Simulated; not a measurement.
# Infrared spectrum of TlCl from first principles

TlCl in the cubic space group Fm3̄m; a = 6.194 Å. The modes were computed with LDA by linear response (a plane-wave cutoff of 844 eV and 6 × 6 × 6 k-points). Each line is drawn with a width of 4 cm⁻¹, chosen for the plot; the lines are those of transverse modes, and the longitudinal ones of polar modes lie higher.

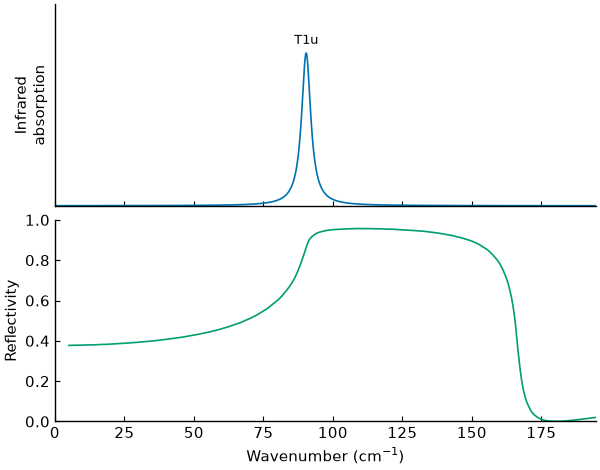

With two atoms in the primitive cell there are 3 optical modes. The two transverse ones lie at 90.4 cm⁻¹; the longitudinal one is lifted by its electric field. No mode appears in both spectra, as must be in a crystal with inversion symmetry. The vibrations raise the dielectric constant from 5.15 (electrons alone) to 17.49. By the Lyddane–Sachs–Teller relation the longitudinal partner of the single infrared mode then lies at 167 cm⁻¹. More than 80 % of the light is reflected from about 90 to 160 cm⁻¹: the reststrahlen band. The reflectivity treats each mode as an oscillator whose damping is assumed to be 2 % of its frequency.

TlCl normally takes another structure (Pm3̄m).

The run (DFPT phonons and Raman tensors, LDA, TlCl, 2 atoms, k-mesh 6×6×6, cutoff 843.6 eV) took 2.2 min on 2 threads of Intel Xeon 6975P-C (Granite Rapids), shared host.
